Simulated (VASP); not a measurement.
# How the atoms of PdTe₂ vibrate

PdTe₂ in the trigonal space group P3̄m1. The arrows show how the atoms move in one of the vibrations at the zone centre; half a period later all arrows turn round. Modes computed with PBE in VASP (9 × 9 × 8 k-points), at the computed lattice constants.

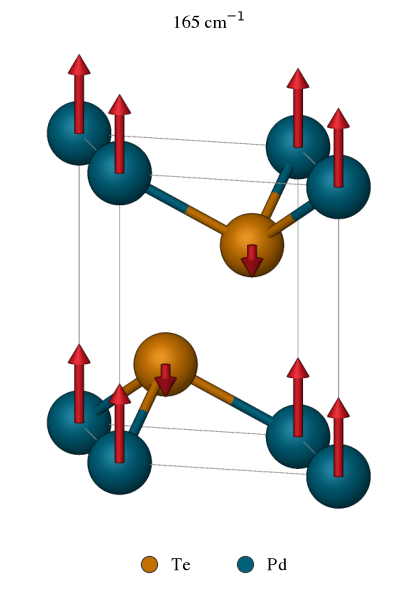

The mode at 165 cm⁻¹: Pd has 71 % of the kinetic energy.

Measured cost: 2 min on 4 MPI ranks of Intel Xeon 6975P-C (Granite Rapids), shared host (VASP, DFPT phonons, PBE, Te2Pd, 3 atoms, k-mesh 9×9×8, cutoff 450 eV).
